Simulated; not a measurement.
# Surface bands of Li(100)

A film of Li (space group Im3̄m) with (100) faces, 8 atomic planes thick (a = 3.509 Å in the plane). Dots are coloured by the share of each state in the outer layers of the two faces and the vacuum beyond; lines join the levels by number. Computed with PBEsol (a plane-wave cutoff of 420 eV and 10 × 10 × 1 k-points). Zero is the Fermi level.

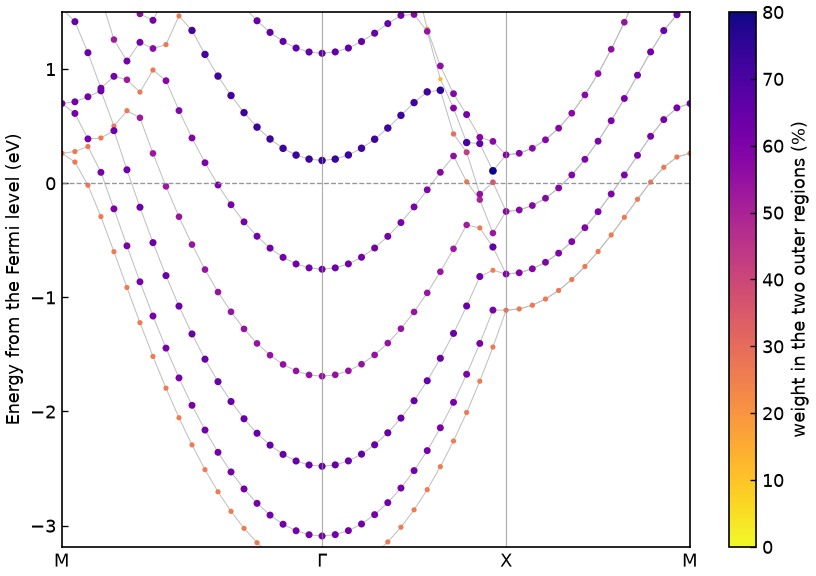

Some levels at the labelled points lean to the surface, such as the one at 0.20 eV at Γ with 73 % in the outer regions and 24 % in the middle one.

| point | energy (eV) | weight in the two outer regions (%) | weight in the middle region (%) |
| --- | --- | --- | --- |
| Γ | 0.20 | 73 | 24 |

In a film of 8 planes a surface state's tails reach the middle, and a standing wave with a node there has little weight in it, so the two are hard to tell apart. For comparison, half of all levels shown have more than 61 % of their weight in the outer regions and more than 34 % in the middle one.

Spin–orbit coupling is left out.

Cost of the run (SCF, states at listed k-points, fields at the nuclei and DOS, PBEsol, Li, 8 atoms, k-mesh 10×10×1, cutoff 420 eV): 5.9 s of wall time on 4 threads of Arm Neoverse V1, shared host.
